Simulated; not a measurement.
# Na vacancy in NaGaSi₂O₆: how the atoms around it move

A Na vacancy in NaGaSi₂O₆, a crystal with space group C2/c: charge state +1, in a supercell of 39 atoms. The atoms were relaxed with PBEsol.

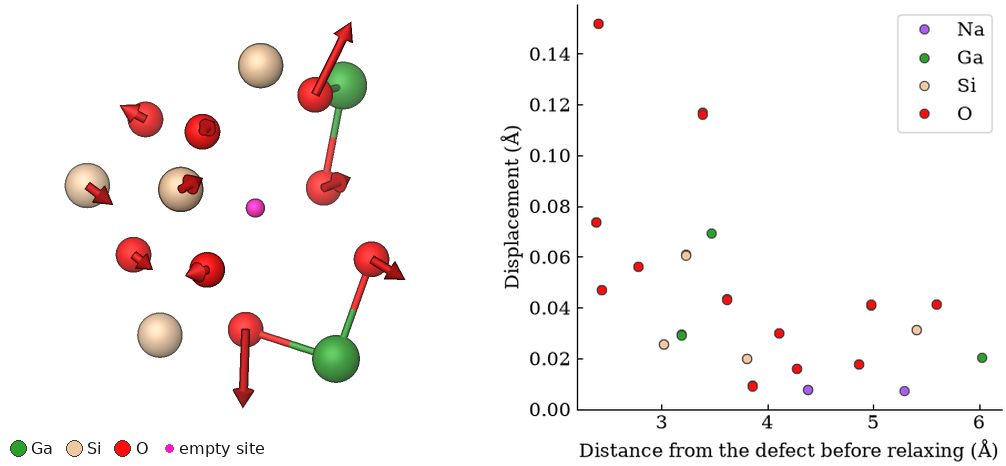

Left: the surroundings of the defect before relaxing, with arrows 10 times as long as the displacements. Right: how far each atom moves.

The nearest neighbours of the empty site are six O. Some of them move toward it and others away: O from 2.38–2.43 Å to 2.40–2.55 Å. The largest displacement is 0.15 Å; beyond 3.2 Å, half the shortest distance between a defect and its periodic image, no atom moves by more than 0.12 Å.

Cost of the run (relaxation of atoms, PBEsol, Na3Ga4Si8O24, 39 atoms, charge +1, k-mesh 1×1×1, cutoff 420 eV): 22 s of wall time on 4 threads of Arm Neoverse V1, shared host.
